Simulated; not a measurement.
# Atoms in SrMoO₃

SrMoO₃, cubic, space group Pm3̄m (No. 221), with a = 3.951 Å. The picture shows the structure after relaxing cell and atoms with PBEsol.

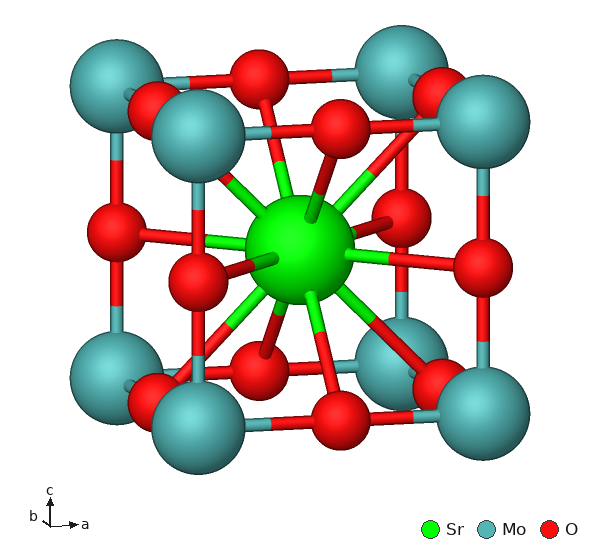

An atom on a face belongs half to this cell, one on an edge a quarter and one at a corner an eighth, since the neighbouring cells share it. That gives:

| element | place | drawn | share of each | atoms |
| --- | --- | --- | --- | --- |
| Sr | inside | 1 | 1 | 1 |
| Mo | at a corner | 8 | 1/8 | 1 |
| O | on an edge | 12 | 1/4 | 3 |

So the cell holds 1 Sr, 1 Mo and 3 O, which is one formula unit of SrMoO₃.

Its volume is 61.70 Å³ and the atoms in it weigh 231.57 u, so the density is 231.57 × 1.6605 / 61.70 = 6.23 g/cm³.

Cost of the run (cell relaxation, PBEsol, SrMoO3, 5 atoms, k-mesh 10×10×10, cutoff 420 eV): 6.8 s of wall time on 4 threads of Arm Neoverse V2, shared host.
